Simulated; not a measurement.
# Bands of MgF₂ along high-symmetry lines

Sellaite (MgF₂) in the tetragonal space group P4₂/mnm, with a = 4.625 Å and c = 3.052 Å. These bands were calculated with the HSE06 functional (a plane-wave cutoff of 420 eV and 4 × 4 × 6 k-points). Dots are the computed points. Zero is the top of the valence band.

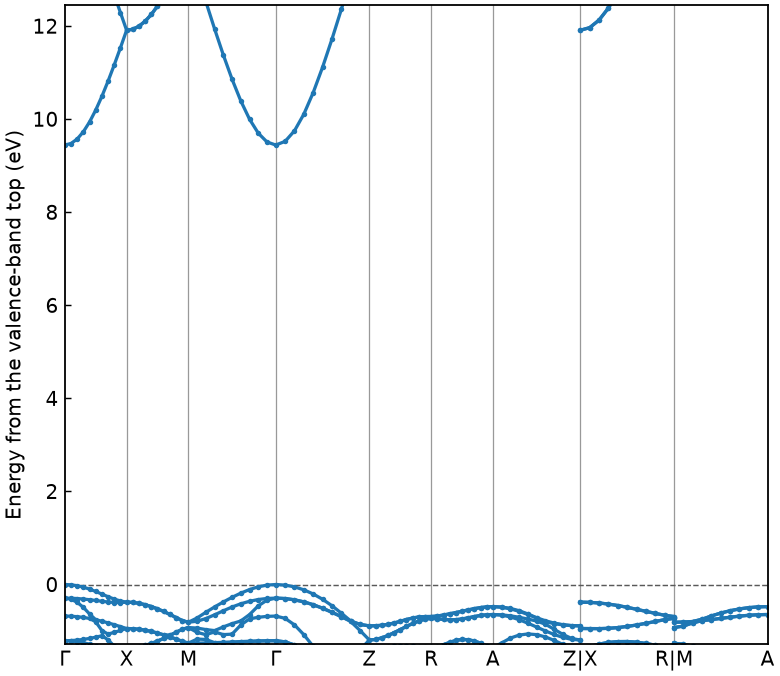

**Where on the path does the valence band peak?** At Γ.

**Where does the lowest empty state lie?** At Γ.

**Is the gap on this path direct, and how large is it?** Direct, 9.45 eV.

The run (SCF and bands, HSE06, MgF2, 6 atoms, k-mesh 4×4×6, cutoff 420 eV) took 88 s on 1 × NVIDIA H100 80GB HBM3 (shared by up to 6 runs) with 3 threads of AMD EPYC 7R13 (Zen 3), shared host.
